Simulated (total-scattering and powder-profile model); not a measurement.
# Reading crystallite size from peak widths: LiAlGe₂O₆

LiAlGe₂O₆ in the monoclinic space group P2₁/c, with a = 5.402 Å, b = 8.401 Å, c = 9.458 Å and β = 101.7°. The lines were simulated for Cu Kα₁ radiation with everything equal but the crystallites: large ones, ones of 30 nm and 5 nm, and ones with a microstrain of 0.1 %. The left panel shows the shape that the simulation gives one line, without its neighbours; the right one shows the widths of all lines.

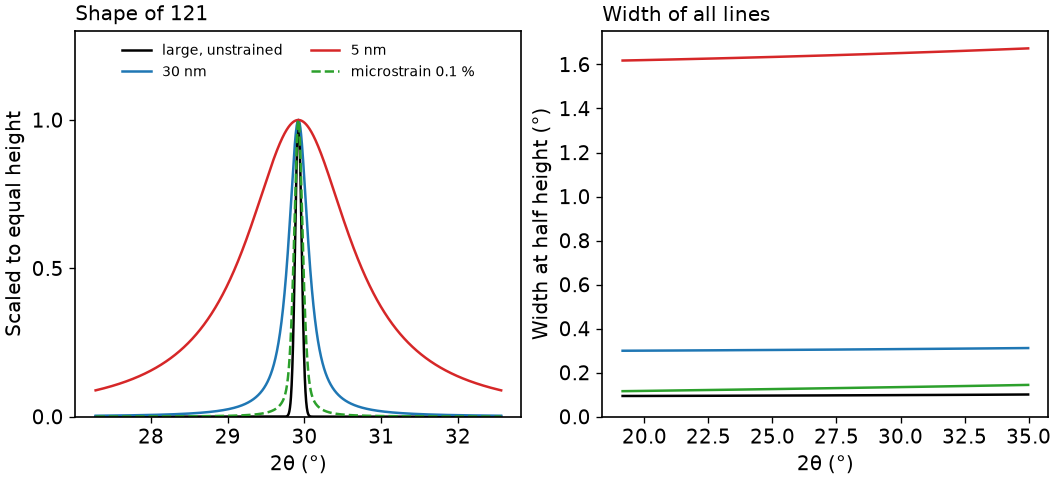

(121) at 29.9° is 0.098° wide for large, unstrained crystallites, which is the instrument's share, and 1.651° for crystallites of 5 nm. Scherrer's formula D = 0.9λ/(β cos θ), with the difference of 1.554° as β, gives 5.3 nm, close to the 5 nm put in. Microstrain, a spread of the lattice constants, broadens lines by 4ε tan θ and so acts most at high angles, while the size broadens them by 1/cos θ, nearly evenly at low angles. That difference tells the two apart.
